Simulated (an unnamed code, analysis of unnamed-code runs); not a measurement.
# How often does O try the jump in SnO2 (P4_2/mnm)?, part 2 of 2

Aim: the prefactor of a hop in SnO2 (P4_2/mnm) (V_O hop (2.9 Å), charge 0) from the modes of the moving atom at the start and at the top of a path found beforehand. Model: a cell of 72 host atoms with 1 O taken out.

unnamed code; plane-wave PAW DFT, PBEsol; finite-difference force constants of the moving atom alone.

So far. Step 2 (Vibrations of the moving atom at the start point): The three modes are 244, 492 and 590 cm⁻¹: all real, a minimum for this atom with the others held.

## (3) Vibrations of the moving atom at the top of the path

The same at the top, where the mode along the path should be imaginary.

Input file q0.top.modes/input.yaml:

```yaml
crystal:
  lattice:
    - [9.53680188, 0.0, 0.0]
    - [0.0, 9.53680188, 0.0]
    - [0.0, 0.0, 9.63728464]
  atoms:
    - { symbol: Sn, position: [0.24193055, 0.24468006, 0.15927219] }
    - { symbol: Sn, position: [0.00048211, -0.00578616, -0.00121937] }
[... 4 atom lines left out ...]
    - { symbol: Sn, position: [0.25422922, 0.2666611, 0.50357448] }
[... 1 atom line left out ...]
    - { symbol: O, position: [0.08377602, 0.39862099, 0.50183844] }
[... 2 atom lines left out ...]
    - { symbol: O, position: [0.34558728, 0.46243642, 0.43523645] }
[... 5 atom lines left out ...]
    - { symbol: O, position: [0.35244666, 0.34343971, 0.67832912] }
[... 3 atom lines left out ...]
    - { symbol: O, position: [0.40354884, 0.59252168, 0.16538872] }
[... 2 atom lines left out ...]
    - { symbol: Sn, position: [0.24069475, 0.75090562, 0.49787524] }
[... 2 atom lines left out ...]
    - { symbol: O, position: [0.14488848, 0.65897667, 0.33071976] }
[... 9 atom lines left out ...]
    - { symbol: O, position: [0.59283542, 0.39412471, 0.16312626] }
[... 5 atom lines left out ...]
    - { symbol: O, position: [0.60997723, 0.41023111, 0.49956139] }
[... 16 atom lines left out ...]
    - { symbol: Sn, position: [0.51665809, 0.49943283, 0.32628204] }
[... 2 atom lines left out ...]
    - { symbol: O, position: [0.64956663, 0.66150675, 0.3351095] }
[... 2 atom lines left out ...]
    - { symbol: Sn, position: [0.50591984, 0.49092105, 0.66802151] }
[... 3 atom lines left out ...]
    - { symbol: O, position: [0.84861139, 0.84868228, 0.66863356] }
  symmetry: { detect: false }
basis:
  ecutwfc: 420
  xc_grid: 2
hamiltonian:
  xc: pbesol
kpoints:
  mp_grid: { grid: [1, 1, 1], shift: [0.25, 0.25, 0.25] }
scf:
  occupations: { method: fixed }
  max_iter: 150
phonons:
  supercell: [1, 1, 1]
  displaced_sites: [11]
  amplitude: 0.02
```

Command:

```
$ dft run input.yaml --threads 4 --pin off --max-ram 14131MiB --backend cpu --events-out ev --progress --plain --runs-dir out
```

Numbers of over 12 decimals in the logs are rounded to 6 here.

Log:

```text
[...]
Crystal: 71 atoms, lattice volume = 876.517 Å³
Basis set: ecut = 420 eV, 17113 PW (Γ), exchange–correlation on 128×128×144 points (8 copies of the dense FFT grid, shifted against one another)
Bands: 380, of which v1, the nominal top of the filled ones, is band 309 counted from 1 (308 counted from 0)
Symmetry: 1 space group operations
k-points: 1
[...]
SCF iter   1: F=—  HF=-169153.340487 eV  |F-HF|=—  |Δ(HF+E_count)|=         —  Δρ=1.71e-2  dr2=2.23e0  ethr=1.77e-3  ⟨swp⟩=4.0  Hψ=1381  notcnv=0  defer=68
[...]
SCF iter  13: F=-169152.734977 eV  HF=-169152.734977 eV  |F-HF|=2.91e-11  |Δ(HF+E_count)|=  1.75e-10  Δρ=1.53e-7  dr2=1.95e-10  ethr=1.00e-12  ⟨swp⟩=15.0  Hψ=2448  notcnv=0
SCF 1 converged in 13 iterations: F = -169152.734977 eV  dr2 = 1.95e-10
[...]
SCF iter  10: F=-169152.731800 eV  HF=-169152.731800 eV  |F-HF|=5.82e-11  |Δ(HF+E_count)|=  1.46e-10  Δρ=8.84e-8  dr2=5.35e-11  ethr=1.00e-12  ⟨swp⟩=5.0  Hψ=1145  notcnv=0
SCF 2 converged in 10 iterations: F = -169152.731800 eV  dr2 = 5.35e-11
[...]
SCF iter   7: F=-169152.731576 eV  HF=-169152.731576 eV  |F-HF|=1.16e-10  |Δ(HF+E_count)|=  8.73e-11  Δρ=9.01e-8  dr2=5.51e-11  ethr=1.00e-12  ⟨swp⟩=5.0  Hψ=1145  notcnv=0
SCF 3 converged in 7 iterations: F = -169152.731576 eV  dr2 = 5.51e-11
[...]
SCF iter  11: F=-169152.734072 eV  HF=-169152.734072 eV  |F-HF|=8.73e-11  |Δ(HF+E_count)|=  8.73e-11  Δρ=6.21e-8  dr2=3.10e-11  ethr=1.00e-12  ⟨swp⟩=5.0  Hψ=1024  notcnv=0
SCF 4 converged in 11 iterations: F = -169152.734072 eV  dr2 = 3.10e-11
[...]
SCF iter   8: F=-169152.734761 eV  HF=-169152.734761 eV  |F-HF|=2.91e-11  |Δ(HF+E_count)|=  2.91e-11  Δρ=5.59e-8  dr2=2.39e-11  ethr=1.00e-12  ⟨swp⟩=4.0  Hψ=1022  notcnv=0
SCF 5 converged in 8 iterations: F = -169152.734761 eV  dr2 = 2.39e-11
[...]
SCF iter  10: F=-169152.733784 eV  HF=-169152.733784 eV  |F-HF|=0.00e0  |Δ(HF+E_count)|=  1.16e-10  Δρ=1.01e-7  dr2=8.19e-11  ethr=1.00e-12  ⟨swp⟩=5.0  Hψ=1145  notcnv=0
SCF 6 converged in 10 iterations: F = -169152.733784 eV  dr2 = 8.19e-11
[...]
SCF iter   7: F=-169152.733183 eV  HF=-169152.733183 eV  |F-HF|=5.82e-11  |Δ(HF+E_count)|=  5.82e-11  Δρ=8.14e-8  dr2=4.73e-11  ethr=1.00e-12  ⟨swp⟩=5.0  Hψ=1145  notcnv=0
SCF 7 converged in 7 iterations: F = -169152.733183 eV  dr2 = 4.73e-11
SCF converged after 13 iterations
Free energy (F): -169152.734977 eV
[...]
Internal energy: -169152.734977 eV  (E = F + TS)
E sigma→0 (E₀):  -169152.734977 eV
Fermi energy:    10.622113 eV
[...]
--- Forces (eV/Å), atoms counted from 1 ---
  atom   1  Sn    -0.00315791    -0.00419010     0.00629221
  atom   2  Sn    -0.00116251     0.00060225     0.00123973
  [... 4 atoms left out ...]
  atom   7  Sn    -0.00127321     0.02000133    -0.00086278
  [... 1 atom left out ...]
  atom   9  O     -0.00269761     0.00355193    -0.00028322
  [... 2 atoms left out ...]
  atom  12  O      0.00883497    -0.01874917     0.01481282
  [... 5 atoms left out ...]
  atom  18  O      0.00495462    -0.00059171     0.00097609
  [... 3 atoms left out ...]
  atom  22  O      0.00193595     0.00039700     0.00612824
  [... 2 atoms left out ...]
  atom  25  Sn    -0.00625333    -0.00253445    -0.00522591
  [... 2 atoms left out ...]
  atom  28  O     -0.00230339     0.00461498     0.00093886
  [... 15 atoms left out ...]
  atom  44  O     -0.00406789     0.00903756    -0.00465581
  [... 16 atoms left out ...]
  atom  61  Sn    -0.00787322    -0.00172322    -0.01814969
  [... 5 atoms left out ...]
  atom  67  Sn    -0.01266421    -0.00617734     0.00600866
  [... 4 atoms left out ...]
  max |Σ_I F_I| component: 2.44e-6 eV/Å
--- Band table (eV) ---
[...]
transpose residual: 4.2e-3 eV/Å²
[...]
frequencies among the named sites at Γ of the cell (cm⁻¹): -196.63 326.25 621.72
  unstable modes among the named sites: 1
  frequencies as built, with no sum rule (cm⁻¹): -196.64 326.25 621.72
  zero-point energy: 0.058767 eV/cell   skipped modes (ω ≤ 0): 1, of them read as no rigid motion or as one in doubt: 1 (1.000e0 modes/cell left out, lowest -196.63 cm⁻¹)
[...]
```

The job ended after 2.8 min (4 threads of Arm Neoverse V1, shared host; peak memory 1.9 GiB).

This step gave:

```
free energy                : -169152.7350 eV
frequencies of moving atom : -196.6, 326.2, 621.7 cm⁻¹ (negative: imaginary)
```

The three modes are 197i, 326 and 622 cm⁻¹: one imaginary, a saddle of first order for this atom with the others held.

## (4) Attempt frequency and hop rate

Analysis of the runs above: harmonic transition-state theory from the moving atom's modes alone (Vineyard), PBEsol.

It gives:

```yaml
attempt_frequency: 10.48 THz
```

Hop rate against temperature:

```csv
temperature (K),hop rate (1/s)
200,3.8e-33
300,5.4e-18
400,2.0e-10
600,0.00749
800,45.8
1000,8570
```

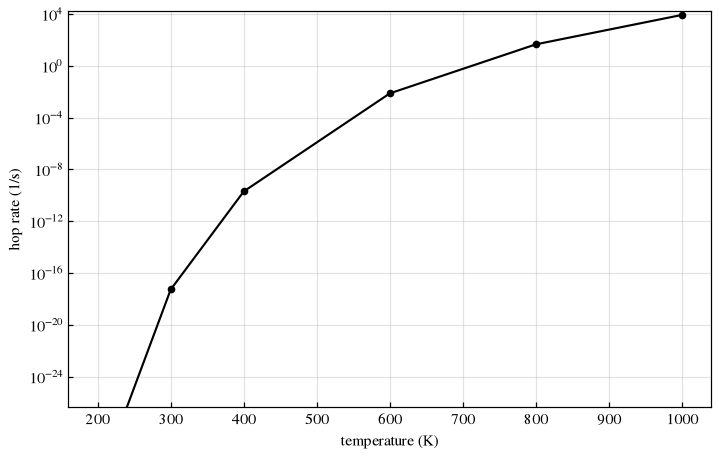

Hop rate, plotted against temperature.

## (5) What came out

- attempt frequency (attempt frequency and hop rate): 10.5 THz

In words: The attempt frequency, the product of the three frequencies at the start over that of the two real ones at the top (Vineyard), is 10.5 THz. With the barrier of 1.80 eV it gives 7.5e-03 hops a second at 600 K along this one path; equivalent neighbouring sites multiply that. The host's atoms were held, though they move along the path too, so the prefactor is rough. Limits: one k-point off the zone centre stands for the whole zone; spin–orbit coupling, which can matter with heavy atoms, is left out.

[Logs are printed without paths, hosts, clocks, repeated set-up lines and the standing remarks that a program may print on its own settings, such as how far it seeks lower states.]

[Hosts, paths, dates, database ids (printed as entryN), source tags and the programs' standing remarks are cut or masked in the printed files.]
